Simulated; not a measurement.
# CrSe2: which magnetic order is lowest

Wanted: the moments of CrSe2 and the energy of each order that was tried.

Program: an electronic-structure code. Level of theory: PBEsol with U = 3.5 eV on Cr d; plane-wave spin-polarised DFT, collinear, PAW, self-consistent single point; PAW set soft_1. Results are calculated unless marked as measured.

**1. Set-up**

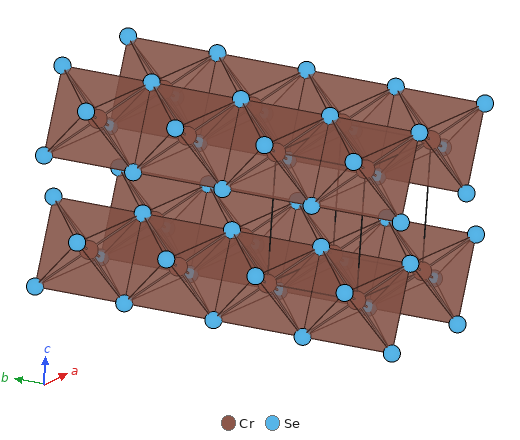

The cell as given, from a free direction (chromium brown, selenium blue). 1×3×1 cells are drawn. Some periodic images of atoms are drawn too.

**2. Order 1, typed as ferro +**

The first start has every moment pointing the same way.

The input, input.yaml:

```yaml
crystal:
  lattice:
    - [3.5280658036, 0.0, 0.0]
    - [-1.7640329018, 3.0553946121, 0.0]
    - [0.0, 0.0, 5.7730268628]
  atoms:
    - { symbol: Cr, position: [0.0, 0.0, 0.0], spin: 3.0 }
    - { symbol: Se, position: [0.66666667, 0.33333333, 0.75285101] }
    - { symbol: Se, position: [0.33333333, 0.66666667, 0.24714899] }
magnetization:
  spin_polarized: true
kpoints:
  mp_grid: { grid: [10, 10, 6] }
hamiltonian:
  xc: pbesol
  hubbard:
    sites: [{ species: Cr, l: d, u_eff: 3.5 }]
    projectors: ortho-atomic
  pseudopotentials: { kind: paw, paw: { folder: soft_1 }, xc_functional: pbe }
scf:
  occupations: { method: fermi_dirac, width: 0.05 }
checkpoint:
  write: ground.run
  compress: false
  write_wavefunctions: false
  write_every: 100000
```

Run with:

```
> dft run input.yaml --threads 4 --pin off --max-ram 8192MiB --backend cpu --events-out ev --progress --plain --runs-dir out
```

Numbers of over 12 decimals in the logs are rounded to 6 here.

The program printed:

```text
Engine: dft, aarch64-unknown-linux-gnu
Pseudopotentials: kind: paw
Pseudopotential: Cr, paw, valence charge 14, recommended cutoff 420 eV (normal), soft_1/Cr.paw
Pseudopotential: Se, paw, valence charge 16, recommended cutoff 420 eV (normal), soft_1/Se.paw
Functional definition: PBEsol
  exchange = pbesol_x
  correlation = pbesol_c
Crystal: 3 atoms, lattice volume = 62.231 Å³
Basis set: ecut = 420 eV, 1213 PW (Γ)
Bands: 30, of which v1, the nominal top of the filled ones, is band 23 counted from 1 (22 counted from 0)
Symmetry: 12 space group operations
Space group: P-3m1 (ITA 164), of the structure as read, at distance tolerance 4.0e-5 Å
Magnetic group: BNS 164.85 (UNI 1315), of the structure as read, at distance tolerance 4.0e-5 Å
k-points: 72 of 600
Non-local potential: Cr, projectors of the file, l = 0: 3, l = 1: 2, l = 2: 3, l = 3: 1
Non-local potential: Se, projectors of the file, l = 0: 2, l = 1: 2, l = 2: 3, l = 3: 1
PAW form: soft (Blöchl's): semilocal exchange-correlation on the pseudo side does not see the compensation charge
PAW frozen core: Cr, regenerated for the run's functional, and the local potential with it (the file was generated under x = pbe(κ = 0.804, μ = 0.219515), c = pbe(β = 0.066725))
PAW frozen core: Se, regenerated for the run's functional, and the local potential with it (the file was generated under x = pbe(κ = 0.804, μ = 0.219515), c = pbe(β = 0.066725))
PAW one-centre angular grid: Cr, 590 points (default); XC on 64 Gauss nodes
PAW one-centre angular grid: Se, 590 points (default); XC on 64 Gauss nodes
Initial density: superposition of atomic densities (chi_scale 0.1, normalization cell, long waves kept (reshape's long-wave potential 0.06 eV rms))
Starting moments: Σ|m| = 3 μB on 1 of 3 sites
Initial wavefunctions: pseudopotential atomic-orbital guess
Functional: x = pbesol(κ = 0.804, μ = 0.123457), c = pbesol(β = 0.046)
SCF iter   1: F=—  HF=-14196.369390 eV  |F-HF|=—  |Δ(HF+E_count)|=         —  Δρ=3.25e-2 (↑3.25e-2 ↓2.62e-2)  dr2=2.26e0  dr2_m=2.29e-1  M=2.617 μB ∫|m|=3.823 μB  β_m=1.00  ethr=3.10e-3  ⟨swp⟩=5.4  Hψ=15989  notcnv=0
preconditioner: auto → Kerker (q_TF=auto, 2.594 Å⁻¹)  [metal: Δε(μ)=0.003 eV  Ē_g=9.599 eV  σ=0.050 eV  W_gap=0.02  n_scr=22 (ndim 8)  ℏωp=20.0 eV  f_vac=0.020  D(μ)=1.66/eV (n_scr^D=10)]
spin=Collinear: Kerker preconditioning applied to the charge; magnetization (m = ρ↑ − ρ↓) channel mixes plain (no charge-response kernel on spin).
SCF iter   2: F=—  HF=-14196.637778 eV  |F-HF|=—  |Δ(HF+E_count)|=   2.68e-1  Δρ=1.74e-2 (↑1.74e-2 ↓1.69e-2)  dr2=1.43e0  dr2_m=1.16e-2  M=2.517 μB ∫|m|=4.123 μB  β_m=1.00  ethr=3.10e-3  ⟨swp⟩=2.0  Hψ=6223  notcnv=0  defer=237
SCF iter   3: F=—  HF=-14196.352202 eV  |F-HF|=—  |Δ(HF+E_count)|=   2.86e-1  Δρ=4.21e-3 (↑4.06e-3 ↓4.21e-3)  dr2=8.41e-2  dr2_m=3.12e-3  M=2.469 μB ∫|m|=4.234 μB  β_m=1.00  ethr=3.10e-3  ⟨swp⟩=2.5  Hψ=6043  notcnv=0  defer=237
SCF iter   4: F=—  HF=-14196.397729 eV  |F-HF|=—  |Δ(HF+E_count)|=   4.55e-2  Δρ=3.09e-3 (↑3.09e-3 ↓3.06e-3)  dr2=4.37e-2  dr2_m=1.99e-4  M=2.470 μB ∫|m|=4.253 μB  β_m=1.00  ethr=1.83e-4  ⟨swp⟩=2.7  Hψ=7407  notcnv=0  defer=242
SCF iter   5: F=—  HF=-14196.433894 eV  |F-HF|=—  |Δ(HF+E_count)|=   3.62e-2  Δρ=1.45e-3 (↑1.45e-3 ↓1.23e-3)  dr2=5.48e-3  dr2_m=1.41e-4  M=2.491 μB ∫|m|=4.244 μB  β_m=1.00  ethr=9.49e-5  ⟨swp⟩=2.0  Hψ=8251  notcnv=0  defer=250
SCF iter   6: F=—  HF=-14196.451018 eV  |F-HF|=—  |Δ(HF+E_count)|=   1.71e-2  Δρ=1.12e-3 (↑1.12e-3 ↓1.04e-3)  dr2=2.12e-3  dr2_m=1.38e-4  M=2.498 μB ∫|m|=4.220 μB  β_m=0.30  ethr=1.19e-5  ⟨swp⟩=2.0  Hψ=5618  notcnv=0  defer=250
SCF iter   7: F=—  HF=-14196.459114 eV  |F-HF|=—  |Δ(HF+E_count)|=   8.10e-3  Δρ=1.02e-3 (↑1.02e-3 ↓7.77e-4)  dr2=4.90e-4  dr2_m=2.68e-4  M=2.503 μB ∫|m|=4.203 μB  β_m=0.30  ethr=4.60e-6  ⟨swp⟩=2.0  Hψ=7996  notcnv=0  defer=250
Mixer restart at iter 7: flushing history
spin-set hold released at iteration 7 (site moments contracting): the magnetisation degrees of freedom join the quasi-Newton model from the next iteration; the mixer history was flushed
SCF iter   8: F=—  HF=-14196.466959 eV  |F-HF|=—  |Δ(HF+E_count)|=   7.85e-3  Δρ=1.17e-3 (↑1.17e-3 ↓7.04e-4)  dr2=3.75e-4  dr2_m=3.71e-4  M=2.507 μB ∫|m|=4.188 μB  β_m=0.65  ethr=1.07e-6  ⟨swp⟩=2.2  Hψ=5070  notcnv=0  defer=250
SCF iter   9: F=—  HF=-14196.478862 eV  |F-HF|=—  |Δ(HF+E_count)|=   1.19e-2  Δρ=7.16e-4 (↑6.52e-4 ↓7.16e-4)  dr2=1.33e-4  dr2_m=2.11e-4  M=2.529 μB ∫|m|=4.127 μB  β_m=0.79  ethr=8.14e-7  ⟨swp⟩=2.1  Hψ=8180  notcnv=0  defer=252
SCF iter  10: F=—  HF=-14196.479386 eV  |F-HF|=—  |Δ(HF+E_count)|=   5.24e-4  Δρ=1.19e-3 (↑1.19e-3 ↓2.11e-4)  dr2=7.72e-4  dr2_m=2.68e-4  M=2.528 μB ∫|m|=4.105 μB  β_m=0.90  ethr=2.89e-7  ⟨swp⟩=2.0  Hψ=8418  notcnv=0  defer=251
SCF iter  11: F=—  HF=-14196.479567 eV  |F-HF|=—  |Δ(HF+E_count)|=   1.82e-4  Δρ=1.99e-4 (↑1.54e-4 ↓1.99e-4)  dr2=9.42e-5  dr2_m=1.45e-6  M=2.537 μB ∫|m|=4.086 μB  β_m=0.95  ethr=2.89e-7  ⟨swp⟩=2.0  Hψ=7716  notcnv=0  defer=251
SCF iter  12: F=—  HF=-14196.479566 eV  |F-HF|=—  |Δ(HF+E_count)|=   1.63e-6  Δρ=4.10e-5 (↑1.57e-5 ↓4.10e-5)  dr2=4.14e-6  dr2_m=1.39e-7  M=2.536 μB ∫|m|=4.082 μB  β_m=0.87  ethr=2.05e-7  ⟨swp⟩=1.9  Hψ=5866  notcnv=0  defer=251
SCF iter  13: F=—  HF=-14196.479565 eV  |F-HF|=—  |Δ(HF+E_count)|=   7.46e-7  Δρ=1.28e-5 (↑1.28e-5 ↓9.22e-6)  dr2=4.22e-7  dr2_m=1.68e-8  M=2.536 μB ∫|m|=4.080 μB  β_m=0.80  ethr=8.99e-9  ⟨swp⟩=2.0  Hψ=7229  notcnv=0  defer=251
SCF iter  14: F=—  HF=-14196.479565 eV  |F-HF|=—  |Δ(HF+E_count)|=   1.86e-7  Δρ=7.69e-6 (↑7.69e-6 ↓5.73e-6)  dr2=1.82e-7  dr2_m=2.96e-9  M=2.536 μB ∫|m|=4.080 μB  β_m=0.90  ethr=9.17e-10  ⟨swp⟩=2.0  Hψ=7179  notcnv=0  defer=251
SCF iter  15: F=—  HF=-14196.479565 eV  |F-HF|=—  |Δ(HF+E_count)|=  6.24e-10  Δρ=7.50e-6 (↑7.50e-6 ↓2.81e-6)  dr2=1.25e-7  dr2_m=4.17e-9  M=2.536 μB ∫|m|=4.080 μB  β_m=0.95  ethr=2.17e-10  ⟨swp⟩=2.2  Hψ=8258  notcnv=0
SCF iter  16: F=-14196.479565 eV  HF=-14196.479565 eV  |F-HF|=9.97e-10  |Δ(HF+E_count)|=   7.76e-9  Δρ=8.41e-7 (↑8.41e-7 ↓7.50e-7)  dr2=4.39e-9  dr2_m=6.26e-11  M=2.536 μB ∫|m|=4.080 μB  ethr=2.17e-10  ⟨swp⟩=2.0  Hψ=7284  notcnv=0
SCF 1 converged in 16 iterations: F = -14196.479565 eV  dr2 = 4.39e-9
  greatest PAW one-centre occupation: 1.000 electrons in one spin orbital (limit 2), on the Cr atom at site 0 (counted from 0), in its partial waves of l = 0
SCF converged after 16 iterations
Magnetization: 2.5362 μB (24.2681 up, 21.7319 down)
Absolute magnetization: 4.0640 μB (∫|ρ↑−ρ↓|, with the PAW one-centre terms)
Spin contamination: 0.5036 ħ² per cell (⟨S²⟩ above its minimum at these occupations)
Per-site moments (μB) at R_I (Å): [(2.964572, 1.025860), (-0.270156, 1.025860), (-0.270156, 1.025860)]
Free energy (F): -14196.479565 eV
Harris-Foulkes:  -14196.479565 eV  (|F-HF|=9.97e-10)
Internal energy: -14196.467977 eV  (E = F + TS)
E sigma→0 (E₀):  -14196.473771 eV
Entropy (-TS):   -0.011587 eV (-3.862 meV/atom)
Fermi energy:    8.924649 eV
--- Per-component energies (eV) ---
  E_band       = -1004.511102
  E_kinetic    = 522.261977
  E_local      = -7023.784015  (includes V_loc(G=0)·N_el)
  E_nonlocal   = -655.848535
  E_hartree    = 3568.606381
  E_xc         = -282.631376
  E_vxc        = -325.590404  (∫ρ·V_xc dr)
  E_hubbard    = 2.073650  (on-site DFT+U / exact-exchange correction)
  E_vhub       = -4.415232  (the Hubbard potential's part of the band-sum identity)
  E_paw        = -5367.705438  (= ΣΔE_a)
  E_vpaw       = -654.344539  (= ΣTr[D̂ρ^β])
  E_aug_tail   = 0.000067  (compensation charges beyond the density's cutoff)
  E_ewald      = -4961.617592
  E_core_change = 2.176903  (= ΣΔE_core)
  E_smearing   = -0.011587  (= −TS)
  E_closure    = 0.000000  (closes the sum)
  Σ components = -14196.479565   (vs F -14196.479565, Δ=0.00e0)
Occupation matrices written to <dir>
```

Run time: 4.5 s. Hardware: 4 threads of Arm Neoverse V2, shared host; peak memory 0.52 GiB; 16 s of CPU time.

Site moment by atom:

```csv
atom,site moment (μB)
Cr1,2.96
Se2,-0.27
Se3,-0.27
```

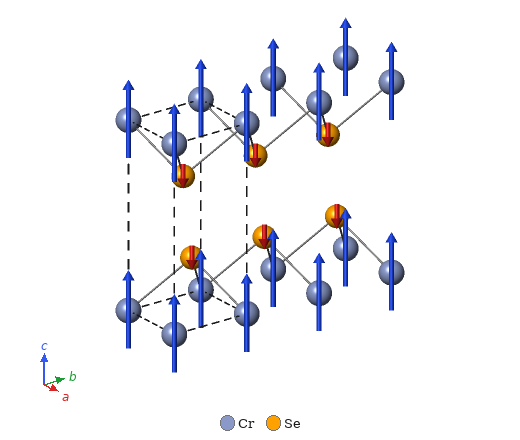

Site moment as arrows, the longest 2.96 μB. Up and down stand for the sign. Arrows give size and sign along the axis of quantisation, drawn up and down the page. Each arrow also spans its atom, so small moments look longer than they are. The two directions have two colours. Bonds to atoms that aren't drawn are left out. 1×3×1 cells are drawn. Some periodic images of atoms are drawn too.

The run ends ferromagnetic, with moments up to 2.96 μB.

**3. Start 2: antiferro q=(0,1/2,1/2) +−**

Wavevectors q are in fractions of the reciprocal vectors of the first cell as typed.

Opposed moments come next.

To compare like with like, the orbital state of the lowest run so far is carried over.

This order needs a doubled cell of 6 atoms.

The input, input.yaml:

```yaml
crystal:
  lattice:
    - [3.5280658036, 0.0, 0.0]
    - [-3.5280658036, 6.1107892242, 0.0]
    - [-1.7640329018, 3.0553946121, 5.7730268628]
  atoms:
    - { symbol: Cr, position: [0.0, 0.0, 0.0], spin: 3.0 }
    - { symbol: Cr, position: [0.0, 0.5, 0.0], spin: -3.0 }
    - { symbol: Se, position: [0.66666667, 0.79024116, 0.75285101] }
    - { symbol: Se, position: [0.66666667, 0.29024116, 0.75285101] }
    - { symbol: Se, position: [0.33333333, 0.20975884, 0.24714899] }
    - { symbol: Se, position: [0.33333333, 0.70975884, 0.24714899] }
magnetization:
  spin_polarized: true
kpoints:
  mp_grid: { grid: [10, 5, 10] }
hamiltonian:
  xc: pbesol
  hubbard:
    occupation_matrices:
      a0_more:
        matrix:
          - [0.9655, 0.0, 0.0, 0.0, 0.0]
          - [0.0, 0.7187, 0.0, 0.0, -0.1626]
          - [0.0, 0.0, 0.7187, -0.1626, 0.0]
          - [0.0, 0.0, -0.1626, 0.8545, 0.0]
          - [0.0, -0.1626, 0.0, 0.0, 0.8545]
      a0_less:
        matrix:
          - [0.0695, 0.0, 0.0, 0.0, 0.0]
          - [0.0, 0.2132, 0.0, 0.0, 0.1005]
          - [0.0, 0.0, 0.2132, 0.1005, 0.0]
          - [0.0, 0.0, 0.1005, 0.1426, 0.0]
          - [0.0, 0.1005, 0.0, 0.0, 0.1426]
    sites:
      - { site: 0, l: d, u_eff: 3.5, starting_ns: [{ spin: up, occupation_matrix: a0_more }, { spin: down, occupation_matrix: a0_less }] }
      - { site: 1, l: d, u_eff: 3.5, starting_ns: [{ spin: up, occupation_matrix: a0_less }, { spin: down, occupation_matrix: a0_more }] }
    projectors: ortho-atomic
  pseudopotentials: { kind: paw, paw: { folder: soft_1 }, xc_functional: pbe }
scf:
  occupations: { method: fermi_dirac, width: 0.05 }
  lower_state_search: "off"
checkpoint:
  write: ground.run
  compress: false
  write_wavefunctions: false
  write_every: 100000
output:
  write_density: true
  write_potential: true
  elf: true
  volumetric_format: npy
```

The program printed:

```text
[...]
Crystal: 6 atoms, lattice volume = 124.462 Å³
Basis set: ecut = 420 eV, 2429 PW (Γ)
Bands: 59, of which v1, the nominal top of the filled ones, is band 46 counted from 1 (45 counted from 0)
Symmetry: 4 space group operations
[...]
k-points: 141 of 500
[...]
Starting moments: Σ|m| = 6 μB on 2 of 6 sites
Starting magnetic order: antiferromagnet; a translation exchanges its spin sublattices: spin-degenerate at every k-point
[...]
SCF iter   1: F=—  HF=-28393.126016 eV  |F-HF|=—  |Δ(HF+E_count)|=         —  Δρ=3.03e-2 (↑3.03e-2 ↓3.03e-2)  dr2=3.99e0  dr2_m=4.80e-1  M=0.000 μB ∫|m|=6.867 μB  β_m=1.00  ethr=3.10e-3  ⟨swp⟩=5.3  Hψ=27079  notcnv=0  defer=133
[...]
SCF iter  14: F=-28392.779908 eV  HF=-28392.779908 eV  |F-HF|=1.31e-8  |Δ(HF+E_count)|=   6.51e-8  Δρ=1.69e-6 (↑1.69e-6 ↓1.69e-6)  dr2=1.77e-8  dr2_m=2.91e-10  M=0.000 μB ∫|m|=7.128 μB  ethr=1.09e-10  ⟨swp⟩=8.4  Hψ=27225  notcnv=0
SCF 1 converged in 14 iterations: F = -28392.779908 eV  dr2 = 1.77e-8
[...]
SCF converged after 14 iterations
Magnetization: 0.0000 μB (46.0000 up, 46.0000 down)
Absolute magnetization: 7.1314 μB (∫|ρ↑−ρ↓|, with the PAW one-centre terms)
[...]
Per-site moments (μB) at R_I (Å): [(2.898712, 1.025860), (-2.898712, 1.025860), (0.044471, 1.025860), (-0.044471, 1.025860), (0.044471, 1.025860), (-0.044471, 1.025860)]
Free energy (F): -28392.779908 eV
[...]
Internal energy: -28392.756849 eV  (E = F + TS)
E sigma→0 (E₀):  -28392.768378 eV
Entropy (-TS):   -0.023058 eV (-3.843 meV/atom)
Fermi energy:    8.957947 eV
[...]
--- Specified on-site occupations, and those of the state reported ---
  electrons in the specified blocks: 9.7860 specified, 9.7733 found
  site 0 (l=d) ↑: largest change of an orbital's occupation 0.0461; electrons 4.1119 specified, 4.0705 found; spectral distance 0.0466
  site 1 (l=d) ↓: largest change of an orbital's occupation 0.0461; electrons 4.1119 specified, 4.0705 found; spectral distance 0.0466
[...]
--- Band table (eV; the first three rows and the last of 282) ---
  k-point 0 ↑: bands = [... 42 lower, 8.1168, 8.2759, 9.8627, 9.8637, 9.9802, 11.2156, 11.5298, 12.0483, ... 9 higher]
  k-point 1 ↑: bands = [... 42 lower, 8.1287, 8.2326, 9.7669, 9.8397, 9.8407, 11.2509, 11.5500, 12.0471, ... 9 higher]
  k-point 2 ↑: bands = [... 42 lower, 8.1062, 8.1455, 9.2483, 9.7815, 9.7825, 11.3399, 11.5697, 12.0352, ... 9 higher]
  k-point 140 ↓: bands = [... 42 lower, 7.2640, 7.3676, 7.7066, 8.0474, 8.6554, 10.6071, 11.5154, 12.5350, ... 9 higher]
Occupation matrices written to <dir>
```

Wall time 19 s (4 threads); peak memory 1.6 GiB.

Site moment by atom:

```csv
atom,site moment (μB)
Cr1,2.90
Cr2,-2.90
Se3,0.04
Se4,-0.04
Se5,0.04
Se6,-0.04
```

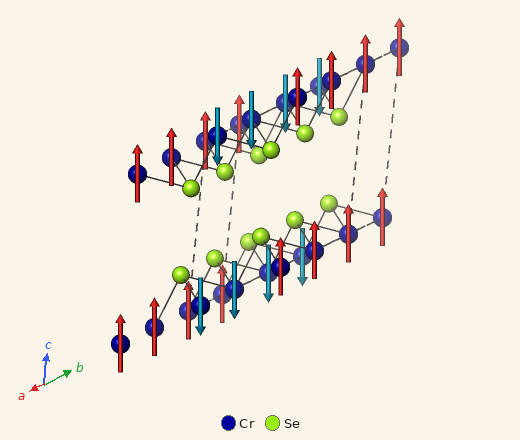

Site moment as arrows, the longest 2.90 μB. Up and down stand for the sign. Arrows give size and sign along the axis of quantisation, drawn up and down the page. The two directions have two colours. Bonds to atoms that aren't drawn are left out. 3×1×1 cells are drawn. Some periodic images of atoms are drawn too.

The run ends antiferromagnetic, with moments up to 2.90 μB, 29.9 meV an atom above the first run in free energy.

**4. Order 3, typed as antiferro q=(0,1/2,0) +−**

A self-consistent run from these starting moments shows which magnetic state they lead to.

To compare like with like, the orbital state of the lowest run so far is carried over.

This order needs a doubled cell of 6 atoms.

This run holds the same structure in another cell (c 6.766 → 5.773 Å, α 58.6 → 90.0°, β 105.1 → 90.0°).

input.yaml, the sections that differ from step 3:

```yaml
crystal:
  lattice:
    - [3.5280658036, 0.0, 0.0]
    - [-3.5280658036, 6.1107892242, 0.0]
    - [0.0, 0.0, 5.7730268628]
  atoms:
    - { symbol: Cr, position: [0.0, 0.0, 0.0], spin: 3.0 }
    - { symbol: Cr, position: [0.0, 0.5, 0.0], spin: -3.0 }
    - { symbol: Se, position: [0.66666667, 0.166666665, 0.75285101] }
    - { symbol: Se, position: [0.66666667, 0.666666665, 0.75285101] }
    - { symbol: Se, position: [0.33333333, 0.333333335, 0.24714899] }
    - { symbol: Se, position: [0.33333333, 0.833333335, 0.24714899] }
kpoints:
  mp_grid: { grid: [10, 5, 6] }
# magnetization, hamiltonian, scf, checkpoint: as in step 3
# output: removed
```

The program printed:

```text
[...]
Crystal: 6 atoms, lattice volume = 124.462 Å³
Basis set: ecut = 420 eV, 2457 PW (Γ)
Bands: 59, of which v1, the nominal top of the filled ones, is band 46 counted from 1 (45 counted from 0)
Symmetry: 4 space group operations
[...]
k-points: 96 of 300
[...]
Starting moments: Σ|m| = 6 μB on 2 of 6 sites
[...]
Free energy (F): -28392.784103 eV
[...]
Internal energy: -28392.755782 eV  (E = F + TS)
E sigma→0 (E₀):  -28392.769942 eV
Entropy (-TS):   -0.028320 eV (-4.720 meV/atom)
Fermi energy:    8.976918 eV
[...]
--- Specified on-site occupations, and those of the state reported ---
  electrons in the specified blocks: 9.7860 specified, 9.7713 found
[...]
Occupation matrices written to <dir>
[key lines of the parts left out:]
SCF converged after 14 iterations
Magnetization: 0.0000 μB (46.0000 up, 46.0000 down)
```

The job ended after 12 s (4 threads; peak memory 1.2 GiB).

(Continued in part 2 of 2.)

[Logs and program files are shortened in this print: banners, set-up blocks, solver, clock and traceback lines can be left out without a mark of their own.]

[Logs are printed without paths, hosts, clocks, repeated set-up lines and the standing remarks that a program may print on its own settings, such as how far it seeks lower states.]

[Hosts, paths, dates, database ids (printed as entryN), source tags and the programs' standing remarks are cut or masked in the printed files.]

[Where a cell is said to come from a database of computed structures, the database is the Materials Project.]
